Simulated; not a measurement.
# C₈H₂₄Ge₃: one molecule under many settings

Aim: run C₈H₂₄Ge₃ under a spread of inputs, and see what each costs and gives.

Computed with an electronic-structure code, Gaussian basis. Level: the settings change from run to run.

4 further runs of the same task are left out: 4 that didn't finish.

**1. The relaxed structure**

The geometry comes from an earlier relaxation with r2SCAN-D4/def2-SVP; it is a stationary point, not always the lowest conformer.

SMILES `[CH3][Ge]([CH3])([CH3])[Ge]([CH3])([CH3])[Ge]([CH3])([CH3])[CH3]`, 35 atoms, charge 0, spin multiplicity 1.

Atoms are counted from 1 here; the program's logs count them from 0.

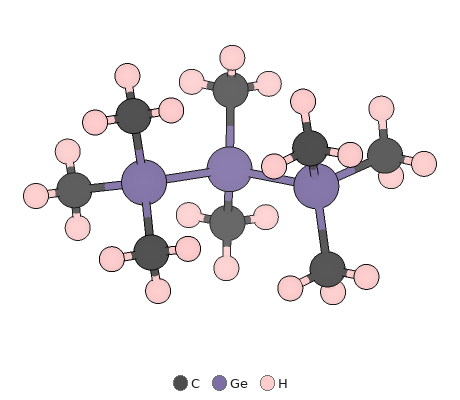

The structure; carbon dark grey, germanium purple, hydrogen pink.

**2. BLYP/def2-mTZVP**

Set apart from the defaults: atoms shaken by 0.08 Å, density fitting with cc-pVTZ-jkfit, the search for lower states set to light.

Contents of in.yaml:

```yaml
crystal:
  periodic: [false, false, false]
  atoms:
    - {symbol: C, position_ang: [1.861398, -0.779978, 1.973225]}
    - {symbol: Ge, position_ang: [2.098615, 0.026274, 0.172591]}
    - {symbol: C, position_ang: [2.510014, -1.603636, -1.101494]}
    - {symbol: C, position_ang: [3.533879, 1.075338, 0.092887]}
    - {symbol: Ge, position_ang: [-0.153692, 0.836834, -0.373771]}
    - {symbol: C, position_ang: [-0.088368, 2.801655, 0.311305]}
    - {symbol: C, position_ang: [-0.026215, 1.199646, -2.605608]}
    - {symbol: Ge, position_ang: [-1.941677, -0.347417, 0.261830]}
    - {symbol: C, position_ang: [-1.665106, -2.311759, -0.339368]}
    - {symbol: C, position_ang: [-3.598432, 0.150021, -0.695377]}
    - {symbol: C, position_ang: [-2.157961, -0.324862, 2.209507]}
    - {symbol: H, position_ang: [2.712463, -1.254294, 2.300261]}
    - {symbol: H, position_ang: [1.235960, -1.675126, 2.302988]}
    - {symbol: H, position_ang: [1.622793, 0.076675, 2.860707]}
    - {symbol: H, position_ang: [1.644850, -2.155236, -1.068236]}
    - {symbol: H, position_ang: [2.508769, -1.225573, -2.067555]}
    - {symbol: H, position_ang: [3.294761, -2.142036, -0.796905]}
    - {symbol: H, position_ang: [3.592230, 1.678077, -0.923529]}
    - {symbol: H, position_ang: [3.294699, 2.075760, 0.648884]}
    - {symbol: H, position_ang: [4.456485, 0.612561, 0.340397]}
    - {symbol: H, position_ang: [-0.244945, 2.663920, 1.474913]}
    - {symbol: H, position_ang: [0.638683, 3.220956, -0.032230]}
    - {symbol: H, position_ang: [-1.216584, 3.207942, 0.109313]}
    - {symbol: H, position_ang: [-0.048856, 0.319898, -2.966855]}
    - {symbol: H, position_ang: [0.819232, 1.820530, -2.809773]}
    - {symbol: H, position_ang: [-1.039301, 1.630002, -2.774809]}
    - {symbol: H, position_ang: [-0.822989, -2.849220, 0.445957]}
    - {symbol: H, position_ang: [-2.447422, -3.065212, 0.003549]}
    - {symbol: H, position_ang: [-1.545466, -2.483642, -1.231724]}
    - {symbol: H, position_ang: [-3.694800, 1.073390, -0.562114]}
    - {symbol: H, position_ang: [-4.578922, -0.518497, -0.399832]}
    - {symbol: H, position_ang: [-3.500983, -0.171964, -1.823512]}
    - {symbol: H, position_ang: [-1.405617, -0.576211, 2.676563]}
    - {symbol: H, position_ang: [-3.055430, -1.072635, 2.272940]}
    - {symbol: H, position_ang: [-2.572819, 0.671865, 2.296464]}
basis:
  gaussian: {orbitals: def2-mTZVP, fitting: {mean_field: cc-pVTZ-jkfit}}
hamiltonian: {xc: {name: BLYP}}
scf: {lower_state_search: light}
output: {forces: true}
```

The run is started by

```
$ dft run in.yaml --threads 4 --pin off --events-out ev --progress --plain --max-ram 6963MiB
```

What it wrote (excerpt; [...] marks lines left out):

```text
Functional definition: BLYP
  name "BLYP"
  cite "Becke, Phys. Rev. A 38, 3098 (1988) doi:10.1103/PhysRevA.38.3098"
  cite "Lee, Yang & Parr, Phys. Rev. B 37, 785 (1988) doi:10.1103/PhysRevB.37.785"
[...]
1973 factors; integrals over basis functions are off by at most 1.3e-1 eV
[...]
mean field -178237.41479010 eV, -6550.1041798771 hartree, gradient 3.0e-5 eV, S^2 0.000000; 0 other end points of the search recorded, 0 dependent functions left out
[...]
reference -178237.41545712 eV, -6550.1042043897 hartree; 84, 84 occupied and 248, 248 virtual orbitals, 1973 factors
Total energy: -178237.41545712 eV, -6550.1042043897 hartree
Atom 0 at     1.861398    -0.779978     1.973225 Å, force    -2.433064     1.487618     3.077944 eV/Å
Atom 1 at     2.098615     0.026274     0.172591 Å, force    -3.785560    -4.786250    -0.580533 eV/Å
Atom 2 at     2.510014    -1.603636    -1.101494 Å, force    -2.325666     3.641093     1.257911 eV/Å
Atom 3 at     3.533879     1.075338     0.092887 Å, force     1.327027     6.901865    -1.525614 eV/Å
Atom 4 at    -0.153692     0.836834    -0.373771 Å, force     3.221851     3.116162    -2.843536 eV/Å
Atom 5 at    -0.088368     2.801655     0.311305 Å, force   -12.705901    -6.242687     5.940803 eV/Å
Atom 6 at    -0.026215     1.199646    -2.605608 Å, force    -2.134239     5.111549     4.882750 eV/Å
[...]
Atom 19 at     4.456485     0.612561     0.340397 Å, force     1.073028    -0.103429     0.338944 eV/Å
Atom 20 at    -0.244945     2.663920     1.474913 Å, force     1.265737     0.638889    -1.826463 eV/Å
Atom 21 at     0.638683     3.220956    -0.032230 Å, force     8.202552     5.451499    -3.646141 eV/Å
Atom 22 at    -1.216584     3.207942     0.109313 Å, force     2.768301    -0.183055    -0.290190 eV/Å
Atom 23 at    -0.048856     0.319898    -2.966855 Å, force     0.456271    -6.365829    -3.007860 eV/Å
Atom 24 at     0.819232     1.820530    -2.809773 Å, force     0.418001     0.437643    -0.312171 eV/Å
Atom 25 at    -1.039301     1.630002    -2.774809 Å, force     0.777293     0.384624    -0.243701 eV/Å
Atom 26 at    -0.822989    -2.849220     0.445957 Å, force    -1.223087     1.597348    -2.498396 eV/Å
Atom 27 at    -2.447422    -3.065212     0.003549 Å, force    -0.215802     1.286111    -0.371960 eV/Å
Atom 28 at    -1.545466    -2.483642    -1.231724 Å, force     2.009443    -1.634035    -9.497952 eV/Å
Atom 29 at    -3.694800     1.073390    -0.562114 Å, force    -1.646093     7.899718     0.632653 eV/Å
Atom 30 at    -4.578922    -0.518497    -0.399832 Å, force     2.169434     1.734898    -0.122610 eV/Å
Atom 31 at    -3.500983    -0.171964    -1.823512 Å, force     0.111420     0.997089     1.796877 eV/Å
Atom 32 at    -1.405617    -0.576211     2.676563 Å, force     7.466338    -2.257127     5.059850 eV/Å
Atom 33 at    -3.055430    -1.072635     2.272940 Å, force     1.463389     1.093914     0.587431 eV/Å
Atom 34 at    -2.572819     0.671865     2.296464 Å, force     0.104094     0.366985     1.083502 eV/Å
Dipole moment:    -0.029385     0.088630     0.132243 e Å
```

It took 13 s on 4 threads of Arm Neoverse V1, shared host; peak memory 1.1 GiB.

Largest force 15.353 eV/Å, dipole 0.78 D.

**3. PBE0/STO-3G**

This run has D3(BJ) dispersion.

Contents of in.yaml:

```yaml
crystal:
  periodic: [false, false, false]
  atoms:
    - {symbol: C, position_ang: [1.903889, -0.824418, 1.986044]}
    - {symbol: Ge, position_ang: [2.015929, -0.135361, 0.147084]}
    - {symbol: C, position_ang: [2.428728, -1.639427, -1.050048]}
    - {symbol: C, position_ang: [3.503698, 1.149294, 0.062986]}
    - {symbol: Ge, position_ang: [-0.081357, 0.908114, -0.499684]}
    - {symbol: C, position_ang: [-0.225291, 2.691928, 0.335101]}
    - {symbol: C, position_ang: [-0.121031, 1.165524, -2.457154]}
    - {symbol: Ge, position_ang: [-1.961359, -0.470583, 0.186145]}
    - {symbol: C, position_ang: [-1.619139, -2.361336, -0.234627]}
    - {symbol: C, position_ang: [-3.613044, 0.073319, -0.734183]}
    - {symbol: C, position_ang: [-2.252498, -0.313864, 2.124299]}
    - {symbol: H, position_ang: [2.867612, -1.265414, 2.288629]}
    - {symbol: H, position_ang: [1.130078, -1.604012, 2.066417]}
    - {symbol: H, position_ang: [1.655561, -0.020593, 2.696806]}
    - {symbol: H, position_ang: [1.628327, -2.395178, -1.025398]}
    - {symbol: H, position_ang: [2.542780, -1.294202, -2.089542]}
    - {symbol: H, position_ang: [3.370212, -2.123564, -0.743270]}
    - {symbol: H, position_ang: [3.624226, 1.548974, -0.956016]}
    - {symbol: H, position_ang: [3.332039, 1.995652, 0.746175]}
    - {symbol: H, position_ang: [4.446742, 0.658021, 0.353524]}
    - {symbol: H, position_ang: [-0.199546, 2.617798, 1.433176]}
    - {symbol: H, position_ang: [0.609499, 3.334315, 0.012477]}
    - {symbol: H, position_ang: [-1.168858, 3.180469, 0.044236]}
    - {symbol: H, position_ang: [-0.052359, 0.201448, -2.984185]}
    - {symbol: H, position_ang: [0.721284, 1.797002, -2.781714]}
    - {symbol: H, position_ang: [-1.058495, 1.658713, -2.759702]}
    - {symbol: H, position_ang: [-0.741625, -2.733510, 0.317154]}
    - {symbol: H, position_ang: [-2.487864, -2.978862, 0.046020]}
    - {symbol: H, position_ang: [-1.431624, -2.500919, -1.310891]}
    - {symbol: H, position_ang: [-3.862998, 1.122392, -0.511410]}
    - {symbol: H, position_ang: [-4.455613, -0.557851, -0.407403]}
    - {symbol: H, position_ang: [-3.508204, -0.030846, -1.825374]}
    - {symbol: H, position_ang: [-1.356932, -0.624395, 2.684591]}
    - {symbol: H, position_ang: [-3.094061, -0.953565, 2.436452]}
    - {symbol: H, position_ang: [-2.488707, 0.724939, 2.403284]}
basis:
  gaussian: {orbitals: STO-3G}
hamiltonian: {xc: {name: PBE0}, dispersion: d3bj}
scf: {omitted_lower_state_checks: [starts]}
output: {forces: true}
```

The command is unchanged.

What it wrote (excerpt; [...] marks lines left out):

```text
Functional definition: PBE0
  name "PBE0"
  cite "Adamo & Barone, J. Chem. Phys. 110, 6158 (1999) doi:10.1063/1.478522"
  cite "Perdew, Burke & Ernzerhof, Phys. Rev. Lett. 77, 3865 (1996) doi:10.1103/PhysRevLett.77.3865"
  parent pbe
[...]
1456 factors; integrals over basis functions are off by at most 4.4e-5 eV
[...]
mean field -176164.11542560 eV, -6473.9118335648 hartree, gradient 4.1e-5 eV, S^2 0.000000; 0 other end points of the search recorded, 0 dependent functions left out
[...]
reference -176164.11545998 eV, -6473.9118348282 hartree; 84, 84 occupied and 34, 34 virtual orbitals, 1456 factors
Total energy: -176165.08779860 eV, -6473.9475676132 hartree
Atom 0 at     1.903889    -0.824418     1.986044 Å, force     0.128460     0.461958    -1.327070 eV/Å
Atom 1 at     2.015929    -0.135361     0.147084 Å, force    -0.250167     0.165251    -0.096160 eV/Å
[...]
Atom 26 at    -0.741625    -2.733510     0.317154 Å, force    -0.228879     0.040168    -0.161006 eV/Å
Atom 27 at    -2.487864    -2.978862     0.046020 Å, force     0.277934     0.105394    -0.102803 eV/Å
Atom 28 at    -1.431624    -2.500919    -1.310891 Å, force    -0.048376    -0.010550     0.286600 eV/Å
Atom 29 at    -3.862998     1.122392    -0.511410 Å, force     0.022174    -0.273373    -0.083177 eV/Å
Atom 30 at    -4.455613    -0.557851    -0.407403 Å, force     0.181293     0.216008    -0.141967 eV/Å
Atom 31 at    -3.508204    -0.030846    -1.825374 Å, force    -0.076291     0.042227     0.270381 eV/Å
Atom 32 at    -1.356932    -0.624395     2.684591 Å, force    -0.251575     0.081278    -0.095461 eV/Å
Atom 33 at    -3.094061    -0.953565     2.436452 Å, force     0.245211     0.200142    -0.003347 eV/Å
Atom 34 at    -2.488707     0.724939     2.403284 Å, force     0.055522    -0.282331    -0.022011 eV/Å
Dipole moment:    -0.000898     0.011552    -0.006388 e Å
Checks for a lower state left out: starts
```

Run time: 7 s. Hardware: 4 threads of Arm Neoverse V1, shared host.

Largest force 1.546 eV/Å, dipole 0.06 D.

**4. RPBE/6-31G***

Options: D3(BJ) with three-body dispersion.

Changes to in.yaml since step 3:

```diff
@@ -39,5 +39,4 @@
 basis:
-  gaussian: {orbitals: STO-3G}
-hamiltonian: {xc: {name: PBE0}, dispersion: d3bj}
+  gaussian: {orbitals: "6-31G*"}
+hamiltonian: {xc: {name: RPBE}, dispersion: d3bjatm}
 scf: {omitted_lower_state_checks: [starts]}
-output: {forces: true}
```

The command is unchanged.

What it wrote (excerpt; [...] marks lines left out):

```text
Functional definition: RPBE
  name "RPBE"
  cite "Hammer, Hansen & Nørskov, Phys. Rev. B 59, 7413 (1999) doi:10.1103/PhysRevB.59.7413"
  cite "Perdew, Burke & Ernzerhof, Phys. Rev. Lett. 77, 3865 (1996) doi:10.1103/PhysRevLett.77.3865"
[...]
3489 factors; their error is unknown
[...]
mean field -178214.46175440 eV, -6549.2606713733 hartree, gradient 6.7e-5 eV, S^2 0.000000; 0 other end points of the search recorded, 0 dependent functions left out
reference -178214.46179762 eV, -6549.2606729618 hartree; 84, 84 occupied and 189, 189 virtual orbitals, 3489 factors
Total energy: -178219.40098849 eV, -6549.4421848781 hartree
Checks for a lower state left out: starts
```

Run time: 10 s. Hardware: 4 threads of Arm Neoverse V1, shared host; peak memory 0.73 GiB.

**5. PBE/STO-3G**

Set apart from the defaults: atoms shaken by 0.15 Å, D3(BJ) dispersion, the search for lower states set to light.

Contents of in.yaml:

```yaml
crystal:
  periodic: [false, false, false]
  atoms:
    - {symbol: C, position_ang: [1.989198, -0.603975, 1.896113]}
    - {symbol: Ge, position_ang: [2.101656, -0.305602, -0.055375]}
    - {symbol: C, position_ang: [2.306306, -1.650323, -0.912676]}
    - {symbol: C, position_ang: [3.404797, 1.365506, 0.108370]}
    - {symbol: Ge, position_ang: [-0.084388, 1.041494, -0.313137]}
    - {symbol: C, position_ang: [-0.300727, 2.659698, 0.051133]}
    - {symbol: C, position_ang: [-0.296076, 1.221262, -2.508141]}
    - {symbol: Ge, position_ang: [-1.967817, -0.364097, 0.186570]}
    - {symbol: C, position_ang: [-1.764347, -2.424260, -0.236359]}
    - {symbol: C, position_ang: [-3.858089, -0.231842, -0.586107]}
    - {symbol: C, position_ang: [-1.972960, -0.275610, 2.126461]}
    - {symbol: H, position_ang: [2.759398, -1.282969, 2.350746]}
    - {symbol: H, position_ang: [1.241554, -1.701777, 2.135196]}
    - {symbol: H, position_ang: [1.517153, 0.076612, 2.674390]}
    - {symbol: H, position_ang: [1.825145, -2.192530, -0.752736]}
    - {symbol: H, position_ang: [2.567181, -1.082973, -2.016155]}
    - {symbol: H, position_ang: [3.239131, -1.803808, -0.923547]}
    - {symbol: H, position_ang: [3.682153, 1.629919, -0.920119]}
    - {symbol: H, position_ang: [3.196861, 2.133909, 0.806026]}
    - {symbol: H, position_ang: [4.347715, 0.800198, 0.575716]}
    - {symbol: H, position_ang: [-0.088295, 2.646020, 1.494549]}
    - {symbol: H, position_ang: [0.680243, 3.199169, 0.014089]}
    - {symbol: H, position_ang: [-1.296916, 3.133940, 0.166225]}
    - {symbol: H, position_ang: [-0.182803, 0.408456, -2.826632]}
    - {symbol: H, position_ang: [0.408432, 1.588597, -2.910584]}
    - {symbol: H, position_ang: [-0.933077, 1.657865, -2.665076]}
    - {symbol: H, position_ang: [-0.732495, -2.584894, 0.103558]}
    - {symbol: H, position_ang: [-2.579315, -2.971690, -0.019836]}
    - {symbol: H, position_ang: [-1.668278, -2.498808, -1.498136]}
    - {symbol: H, position_ang: [-3.731194, 0.984722, -0.611158]}
    - {symbol: H, position_ang: [-4.524344, -0.264216, -0.397758]}
    - {symbol: H, position_ang: [-3.582774, 0.034915, -1.707023]}
    - {symbol: H, position_ang: [-1.339578, -0.427257, 2.535603]}
    - {symbol: H, position_ang: [-3.383528, -1.050640, 2.228672]}
    - {symbol: H, position_ang: [-2.615519, 0.802348, 2.225846]}
basis:
  gaussian: {orbitals: STO-3G}
hamiltonian: {xc: {name: PBE}, dispersion: d3bj}
scf: {lower_state_search: light}
```

The command is unchanged.

What it wrote:

```text
Functional definition: PBE
  name "PBE"
  cite "Perdew, Burke & Ernzerhof, Phys. Rev. Lett. 77, 3865 (1996) doi:10.1103/PhysRevLett.77.3865"
  parent pbe
  parameter kappa = 0.804
  parameter beta = 0.06672455060314922
  exchange = pbe_x(kappa = kappa, mu = beta*pi^2/3)
  correlation = pbe_c(beta = beta)
1453 factors; integrals over basis functions are off by at most 4.7e-5 eV
mean field evaluation 1: about -175243.7945 eV, gradient 7.4e2 eV
mean field evaluation 2: about -175591.9613 eV, gradient 2.0e2 eV
mean field evaluation 4: about -174992.8833 eV, gradient 2.4e2 eV
mean field evaluation 8: about -175694.6863 eV, gradient 2.2e2 eV
mean field evaluation 16: about -176108.3171 eV, gradient 3.2e-4 eV
mean field -176108.31711672 eV, -6471.8612835349 hartree, gradient 1.2e-5 eV, S^2 0.000000; 0 other end points of the search recorded, 0 dependent functions left out
reference -176108.31716048 eV, -6471.8612851428 hartree; 84, 84 occupied and 34, 34 virtual orbitals, 1453 factors
Total energy: -176109.42539268 eV, -6471.9020119249 hartree
```

Run time: 4.9 s. Hardware: 4 threads of Arm Neoverse V1, shared host.

**6. The runs in one table**

```
          level  charge  multiplicity  geometry  functions  energy (eV)   time
BLYP/def2-mTZVP       0             1    shaken        332  -178237.415   13 s
    PBE0/STO-3G       0             1   relaxed        118  -176165.088    7 s
    RPBE/6-31G*       0             1   relaxed        273  -178219.401   10 s
     PBE/STO-3G       0             1    shaken        118  -176109.425  4.9 s
```

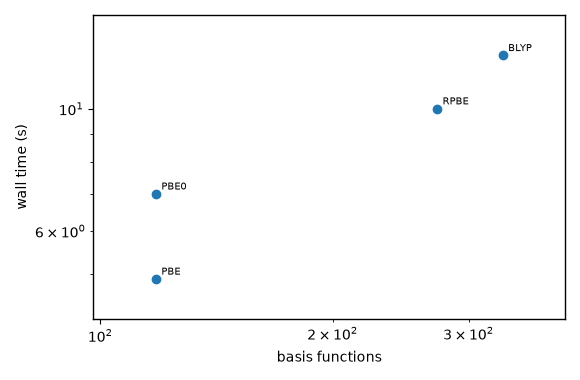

Wall time against the number of basis functions (shared host).

**7. What came out**

| quantity | value |
| --- | --- |
| runs | 4 |
| quickest | PBE/STO-3G, 4.9 s |
| slowest | BLYP/def2-mTZVP, 13 s |
| spread of total energies, same state and geometry | 2054.3 eV |

In words: Run time spans a factor of 3, from PBE/STO-3G to BLYP/def2-mTZVP. The jobs differ in tasks and options as well as level. The totals spread over 2054 eV; they can't be compared across methods or bases. At the r2SCAN-D4/def2-SVP geometry and in the same state, runs without warnings or point charges leave forces up to 1.55 eV/Å (PBE0/STO-3G), against 15.4 eV/Å where the atoms were moved.
